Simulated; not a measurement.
# Th vacancy in ThGeO₄: how the atoms around it move

A Th vacancy in ThGeO₄, a crystal with space group I4₁/amd: charge state −1, in a supercell of 47 atoms whose total spin moment was set to 1 μB. The atoms were relaxed with PBEsol.

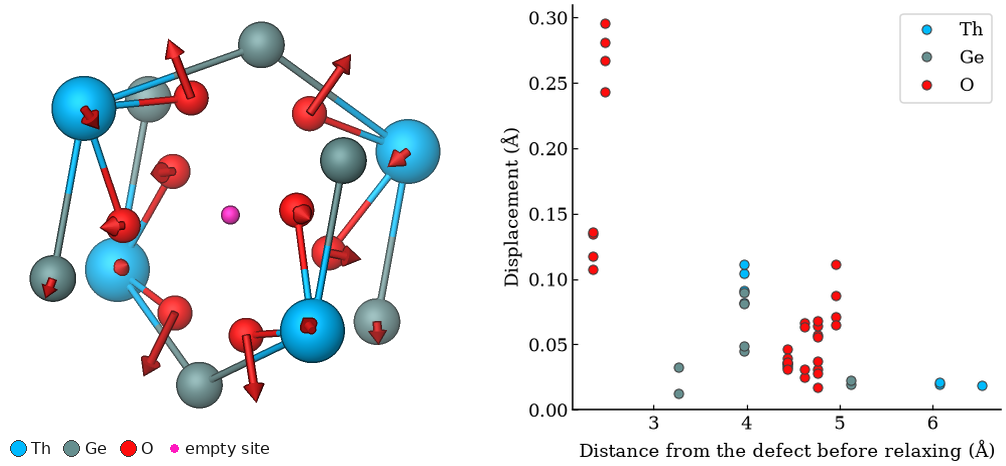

Left: the surroundings of the defect before relaxing, with arrows 5 times as long as the displacements. Right: how far each atom moves.

The nearest neighbours of the empty site are eight O. Their distance from it grows from 2.41 to 2.60 Å on average. The largest displacement is 0.30 Å; beyond 4.9 Å, half the shortest distance between a defect and its periodic image, no atom moves by more than 0.12 Å.

Run time: 6.6 min on 4 threads of Arm Neoverse V1, shared host (relaxation of atoms, PBEsol, spin-polarised, Th7Ge8O32, 47 atoms, charge -1, k-mesh 1×1×1, cutoff 420 eV).
